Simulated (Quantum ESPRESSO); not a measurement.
# BaS and BaTe side by side

BaS and BaTe in one structure type (Fm3̄m), both from a PBE calculation by Quantum ESPRESSO. They differ in one element alone, S and Te, which stand in one column of the periodic table. Each panel has its zero at its own valence-band top.

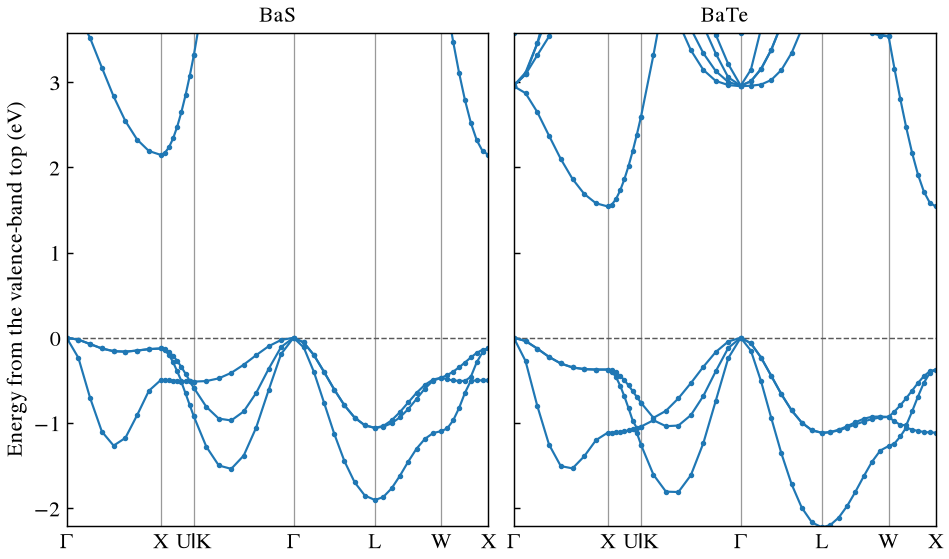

```
compound  a (Å)  gap on the path (eV)      kind  valence top  conduction bottom
     BaS   6.39                  2.15  indirect            Γ                  X
    BaTe   6.99                  1.54  indirect            Γ                  X
```

From BaS to BaTe the gap falls, from 2.15 to 1.54 eV. Both gaps are indirect on this path. Spin–orbit coupling is left out, which matters most for the heaviest of them.

Measured cost of this study's runs, whether or not they are used above (Quantum ESPRESSO's pw.x, PBE, 2 atoms), all on 4 MPI ranks of Arm Neoverse V1, shared host:

| run | formula | k-mesh | cutoff | wall time |
| --- | --- | --- | --- | --- |
| SCF | BaS | 6×6×6 | 40 Ry | 3 s |
| bands at fixed density | BaS | – | 40 Ry | 2.9 s |
| SCF | BaTe | 6×6×6 | 68 Ry | 9.4 s |
| bands at fixed density | BaTe | – | 68 Ry | 7.4 s |

Each time is that of one step. Some steps read the files of earlier runs, which need not all be listed here.

[This study's Quantum ESPRESSO runs used version 7.5.]
